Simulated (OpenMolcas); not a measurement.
**SiO$_{2}$: single-point calculation**

The run: single-point calculation of SiO$_{2}$. Method and program: B2PLYP/STO-3G, RKS (OpenMolcas 26.06).

The geometry comes from this level: GFN2-xTB.

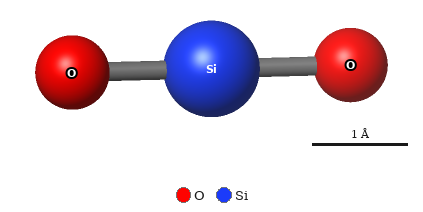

Fig. 1: The input geometry (ball-and-stick view, seen at a tilt).

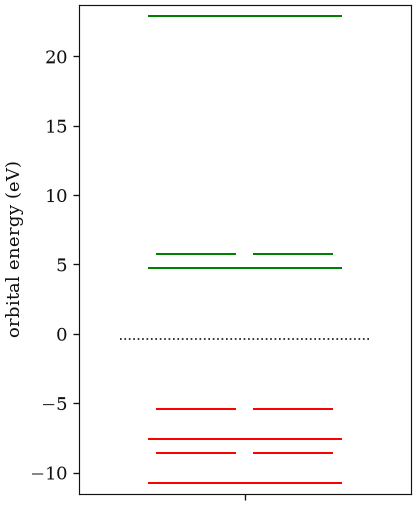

Fig. 2: Orbital energies near the frontier; the dotted line parts filled from empty levels, and levels within 0.02 eV of each other stand side by side. Highest filled −5.45 eV, lowest empty 4.76 eV, 10.21 eV apart.

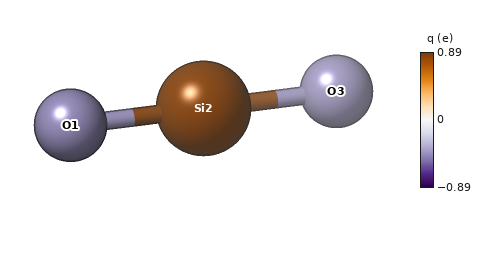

Fig. 3: Mulliken charges, as the colour of each atom (ball-and-stick view, seen at a tilt; atoms are numbered from 1 in the order of the input). By element: O −0.43 and Si +0.85 e.

The input and output of the run follow.

### The input
```
&GATEWAY
 BasLib=$CurrDir
 Coord
 3
 bohr
 O      1.30623539     2.30034471     0.97082790
 Si    -0.00137950     0.00083148    -0.00030236
 O     -1.30487479    -2.30119509    -0.97052554
 Basis=STO-3G
 Group=NoSym

&SEWARD
 GridInput
 Grid=UltraFine
 End of Grid

&SCF
 KSDFT=B2PLYP_SCF
 Thresholds=1e-10 1e-07 1e-07 1e-05
 PrOrbitals=1 1

&MBPT2
 Frozen=7
```

Command:
```bash
export MOLCAS_MEM=1860
pymolcas run.input > run.log
```

### What the program printed
```
--- Start Module: gateway ---

                                              &GATEWAY

                       available to each process: 1.9 GB of memory, 1 thread

 Basis Set     1 Label: O.STO-3G
 Basis set is read from library:.
 basistype.tbl is not found

 Basis Set     2 Label: SI.STO-3G
 Basis set is read from library:.
 basistype.tbl is not found

 Basis Set     3 Label: O.STO-3G
 Basis set is read from library:.
 basistype.tbl is not found

++    Symmetry information:
      ---------------------

                    Character Table for C1

                             E
                    a        1  x, y, xy, Rz, z, xz, Ry, yz, Rx, I
--

++    Basis set information:
      ----------------------

      Basis set label: O.STO-3G.........

      Electronic valence basis set:
      ------------------
      Associated Effective Charge   8.000000 au
      Associated Actual Charge      8.000000 au
      Nuclear Model: Point charge

      Shell  nPrim  nBasis  Cartesian Spherical Contaminant
         s       6       2        X
         p       3       1        X

      Basis set label: SI.STO-3G.........

      Electronic valence basis set:
      ------------------
      Associated Effective Charge  14.000000 au
      Associated Actual Charge     14.000000 au
      Nuclear Model: Point charge

      Shell  nPrim  nBasis  Cartesian Spherical Contaminant
         s       9       3        X
         p       6       2        X

      Basis set label: O.STO-3G.........

      Electronic valence basis set:
      ------------------
      Associated Effective Charge   8.000000 au
      Associated Actual Charge      8.000000 au
      Nuclear Model: Point charge

      Shell  nPrim  nBasis  Cartesian Spherical Contaminant
         s       6       2        X
         p       3       1        X
--

++    Molecular structure info:
      -------------------------

                    ************************************************
                    **** Cartesian Coordinates / bohr, angstrom ****
                    ************************************************

     Center  Label                x              y              z                     x              y              z
        1      O1               1.306235       2.300345       0.970828              0.691230       1.217290       0.513740
        2      SI2             -0.001380       0.000831      -0.000302             -0.000730       0.000440      -0.000160
        3      O3              -1.304875      -2.301195      -0.970526             -0.690510      -1.217740      -0.513580

                    ***************************************
                    *    InterNuclear Distances / bohr    *
                    ***************************************

               1 O1            2 SI2           3 O3
    1 O1       0.000000
    2 SI2      2.817927        0.000000
    3 O3       5.635683        2.817758        0.000000

                    *******************************************
                    *    InterNuclear Distances / angstrom    *
                    *******************************************

               1 O1            2 SI2           3 O3
    1 O1       0.000000
    2 SI2      1.491183        0.000000
    3 O3       2.982275        1.491093        0.000000

                    **************************************
                    *    Valence Bond Angles / degree    *
                    **************************************
                          Atom centers                 Phi
                      1 O1       2 SI2      3 O3       179.90
--

            Nuclear Potential Energy             90.84965730 au

--- Stop Module: gateway /rc=_RC_ALL_IS_WELL_ ---

--- Start Module: seward ---

                                              &SEWARD

                       available to each process: 1.9 GB of memory, 1 thread

               SEWARD will generate:
                  Multipole Moment integrals up to order  2
                  Kinetic Energy integrals
                  Nuclear Attraction integrals (point charge)
                  One-Electron Hamiltonian integrals
                  Velocity integrals
                  Orbital angular momentum around ( -0.0003   0.0002  -0.0001 )
                  Velocity quadrupole around ( -0.0003   0.0002  -0.0001 )
                  Two-Electron Repulsion integrals

                   Integrals are discarded if absolute value <: 1.00E-14
                   Integral cutoff threshold is set to       <: 1.00E-16

            Nuclear Potential Energy             90.84965730 au

      Basis set specifications :
      Symmetry species         a
      Basis functions           19

--- Stop Module: seward /rc=_RC_ALL_IS_WELL_ ---

--- Start Module: scf ---

                                                &SCF

                       available to each process: 1.9 GB of memory, 1 thread

 ###############################################################################
 ###     Minimized-density-differences option turned off!                    ###
 ###############################################################################
++    Input section:
      --------------

      Header of the integral files:

      Cartesian coordinates in angstrom:
      -----------------------------------------------------
      No.  Label        X            Y            Z
      -----------------------------------------------------
       1   O1         0.69123000   1.21729000   0.51374000
       2   SI2       -0.00073000   0.00044000  -0.00016000
       3   O3        -0.69051000  -1.21774000  -0.51358000
      -----------------------------------------------------
      Nuclear repulsion energy =   90.84965730
--

++    Orbital specifications:
      -----------------------

      Symmetry species               1
                                     a
      Frozen orbitals                0
      Occupied orbitals             15
      Secondary orbitals             4
      Deleted orbitals               0
      Total number of orbitals      19
      Number of basis functions     19
--

      Molecular charge                           0.000

      Numerical integration parameters
      --------------------------------
      Radial quadrature type:                         MHL
      Size of radial grid:                            99
      Lebedev angular grid:                           41
      Angular grid pruned with the crowding factor:  1.00E+10
                                 and fading factor:  1.00E+01
      Screening threshold for integral computation:   1.00E-11
      Radial quadrature accuracy:                     1.00E-25
      Maximum batch size:                             128
      AO values are stored on disk
      The same grid will be used for all iterations.

      DFT functional specifications
      -----------------------------
      Using Libxc version: 6.2.2
      Please cite the following reference:
      S. Lehtola, C. Steigemann, M. J.T. Oliveira, and M. A.L. Marques.,  SoftwareX 7, 1–5 (2018) doi:10.1016/j.softx.2017.11.002

      * Becke 88
        - A. D. Becke.,  Phys. Rev. A 38, 3098 (1988) doi:10.1103/PhysRevA.38.3098
      * Lee, Yang & Parr
        - C. Lee, W. Yang, and R. G. Parr.,  Phys. Rev. B 37, 785 (1988) doi:10.1103/PhysRevB.37.785
        - B. Miehlich, A. Savin, H. Stoll, and H. Preuss.,  Chem. Phys. Lett. 157, 200 (1989) doi:10.1016/0009-2614(89)87234-3

++    Optimization specifications:
      ----------------------------

      SCF Algorithm: Conventional
      D(i)-D(i-1) density differences are used
      Number of density matrices in core                 5
      Maximum number of NDDO SCF iterations            400
      Maximum number of HF SCF iterations              400
      Threshold for SCF energy change             1.00E-10
      Threshold for density matrix                1.00E-07
      Threshold for Fock matrix                   1.00E-07
      Threshold for linear dependence             1.00E-09
      Threshold at which DIIS is turned on        1.50E-01
      Maximum depth in the DIIS procedure                5
      Maximum depth in the BFGS Hessian update          30
      Threshold at which QNR/C2DIIS is turned on  7.50E-02
      Threshold for Norm(delta) (QNR/C2DIIS)      1.00E-05
      All orbitals punched on: SCFORB
--

      Input vectors read from INPORB
      Orbital file label: *Guess orbitals

++ Convergence information
                                   B2PLYP_SCF iterations: Energy and convergence statistics

Iter     Tot. B2PLYP_SCF One-elec.       Two-elec.     Energy      Max Dij or  Max Fij      DNorm      TNorm      AccCon     Time
         Energy          Energy          Energy        Change      Delta Norm                                                in Sec.
   1  -433.176594501  -805.486549712   281.460297911   0.00E+00    9.98E-01*   2.77E-01*    8.14E+00   8.47E+01   None         0.
   2  -433.031433284  -803.399667670   279.518577085   1.45E-01*   7.06E-02*   1.74E-01*    5.34E+00   8.53E+01   EDIIS        0.
   3  -433.988131545  -804.257046245   279.419257400  -9.57E-01*   8.27E-03*   9.12E-03*    1.16E+00   8.48E+01   c2DIIS       0.
   4  -433.990135461  -804.241265127   279.401472366  -2.00E-03*   1.23E-02*   2.75E-03*    6.68E-02   8.48E+01   QNRc2DIIS    0.
   5  -433.989975384  -804.234751107   279.395118423   1.60E-04*   8.51E-03*   6.85E-03*    5.77E-02   8.48E+01   QNRc2DIIS    0.
   6  -433.990181692  -804.237278562   279.397439570  -2.06E-04*   1.25E-03*   7.66E-04*    3.92E-02   8.48E+01   QNRc2DIIS    0.
   7  -433.990184602  -804.239045509   279.399203608  -2.91E-06*   4.57E-04*   2.34E-04*    5.25E-03   8.48E+01   QNRc2DIIS    0.
   8  -433.990184835  -804.238948599   279.399106464  -2.34E-07*   1.71E-05*   9.96E-06*    2.68E-03   8.48E+01   QNRc2DIIS    0.
   9  -433.990184836  -804.238951807   279.399109671  -4.23E-10*   1.71E-06    5.61E-07*    8.78E-05   8.48E+01   QNRc2DIIS    0.
  10  -433.990184836  -804.238950402   279.399108267  -3.87E-12    1.06E-06    2.13E-07*    9.12E-06   8.48E+01   QNRc2DIIS    0.
  11  -433.990184836  -804.238950478   279.399108342  -1.14E-12    1.64E-07    4.25E-08     5.78E-06   8.48E+01   QNRc2DIIS    0.

       Convergence after  11 Iterations
--

 *****************************************************************************************************************************
 *                                             SCF/KS-DFT Program, Final results                                             *
 *                                                       Final Results                                                       *
 *****************************************************************************************************************************

::    Total KS-DFT energy                            -433.9901848356
      One-electron energy                            -804.2389504783
      Two-electron energy                             279.3991083425
      Nuclear repulsion energy                         90.8496573002
      Kinetic energy (interpolated)                   429.1104386678
      Virial theorem                                    1.0113717722
      Total spin, S(S+1)                                0.0000000000
      Total spin, S                                     0.0000000000
      Max non-diagonal density matrix element           0.0000002407
      Max non-diagonal Fock matrix element              0.0000000324

      All orbitals with orbital energies smaller than  E(LUMO)+0.5 are printed

++    Molecular orbitals:
      -------------------

      Title: RKS-DFT orbitals

      Molecular orbitals for symmetry species 1: a

          Orbital            1         2         3         4         5         6         7         8         9        10
          Energy          -66.4474  -19.3609  -19.3601   -5.4710   -3.6592   -3.6534   -3.6534   -1.0200   -0.9918   -0.3954
          Occ. No.          2.0000    2.0000    2.0000    2.0000    2.0000    2.0000    2.0000    2.0000    2.0000    2.0000

          Orbital           11        12        13        14        15        16        17        18
          Energy           -0.3162   -0.3162   -0.2781   -0.2001   -0.2001    0.1749    0.2104    0.2104
          Occ. No.          2.0000    2.0000    2.0000    2.0000    2.0000    0.0000    0.0000    0.0000

--

++    Molecular charges:
      ------------------

      Mulliken charges per centre and basis function type
      ---------------------------------------------------

                O1      SI2     O3
      1s       3.9435  5.1204  3.9435
      2px      1.5433  2.6957  1.5447
      2pz      1.5844  2.7115  1.5846
      2py      1.3541  2.6216  1.3526
      Total    8.4254 13.1493  8.4254

      N-E     -0.4254  0.8507 -0.4254

      Total electronic charge=   30.000000

      Total            charge=   -0.000000
--

++    Molecular properties:
      ---------------------

      Charge (e):
                      =   -0.0000
      Dipole Moment (debye):
      Origin of the operator (angstrom)=   -0.0001    0.0001   -0.0000
                   X= -3.4347E-03               Y=  2.0808E-03               Z= -7.5951E-04           Total=  4.0870E-03
      Quadrupole Moment (debye*angstrom):
      Origin of the operator (angstrom)=   -0.0001    0.0001   -0.0000
                  XX= -1.9325E+01              XY= -3.9034E+00              XZ= -1.6468E+00              YY= -2.3989E+01
                  YZ= -2.9022E+00              ZZ= -1.8334E+01
      In traceless form (debye*angstrom)
                  XX=  1.8367E+00              XY= -5.8551E+00              XZ= -2.4702E+00              YY= -5.1593E+00
                  YZ= -4.3533E+00              ZZ=  3.3225E+00
--

--- Stop Module: scf /rc=_RC_ALL_IS_WELL_ ---
--- Module scf spent 2 seconds ---

--- Start Module: mbpt2 ---

                                               &MBPT2

                       available to each process: 1.9 GB of memory, 1 thread

 ###############################################################################
 ###    WARNING: MP2 implementation intended for RHF references only         ###
 ###############################################################################
MBPT2 WARNING: Reference function according to RunFile:KS-DFT
I'll assume you know what you're doing and continue

WARNING!
Default frozen orbitals as non valence orbitals is overwritten by user input.
Default values:   4

      Cartesian coordinates in angstrom:
      -----------------------------------------------------
      No.  Label        X            Y            Z
      -----------------------------------------------------
       1   O1         0.69123000   1.21729000   0.51374000
       2   SI2       -0.00073000   0.00044000  -0.00016000
       3   O3        -0.69051000  -1.21774000  -0.51358000
      -----------------------------------------------------
      Nuclear repulsion energy =   90.84965730

      Contents of RUNFILE file:
      -------------------------

      Symmetry species                           1
                                                 a
      Number of basis functions                 19
      Frozen occupied orbitals                   7
      Active occupied orbitals                   8
      Active external orbitals                   4
      Deleted external orbitals                  0

      Reference numbers of frozen occupied orbitals according to the original input sequence
      symmetry species 1                        1  2  3  4  5  6  7

      Energies of the active occupied orbitals

      symmetry species 1                    -1.020010     -0.991805     -0.395406     -0.316244     -0.316244
                                            -0.278055     -0.200129     -0.200129

      Energies of the active external orbitals

      symmetry species 1                     0.174851      0.210438      0.210441      0.841832

      ********************************************************************************************************
      *                                               Results                                                *
      ********************************************************************************************************

 Conventional algorithm used...

       SCF energy                           =     -433.9901848356 a.u.
       Second-order correlation energy      =       -0.3329871865 a.u.

       Total energy                         =     -434.3231720221 a.u.
       Reference weight ( Cref**2 )         =        0.74641

::    Total MBPT2 energy                             -434.3231720221

       Zeroth-order energy (E0)             =     -159.7973226532 a.u.

       Shanks-type energy S1(E)             =     -434.3235769024 a.u.

       Data processing and timing information:

       Section                                              time(sec)
                                                          CPU  Elapsed

      Input data processing                              0.03      0.03
      Transformation of integrals                        0.00      0.01
      MBPT2 calculations (BJAI)                          0.00      0.00
      Total MBPT2 calculations                           0.03      0.04

--- Stop Module: mbpt2 /rc=_RC_ALL_IS_WELL_ ---

.##################.
.# Happy landing! #.
.##################.

    Timing: Wall=3.02 User=2.28 System=0.74
```

### Key numbers

```csv
quantity,value
outcome,converged
total energy,−434.080091 hartree
SCF energy,−433.990185 hartree
correlation energy,−0.332987 hartree
basis functions,19
HOMO,−5.45 eV
LUMO,4.76 eV
dipole moment,0.00 debye
hardware,"1 thread of Arm Neoverse V1, 24 GiB of memory available, shared host"
wall time,3.3 s
peak memory,0.37 GiB
```

The record of the run, not the program, notes: the program prints the second-order term unscaled; the energy takes 0.27 of it.
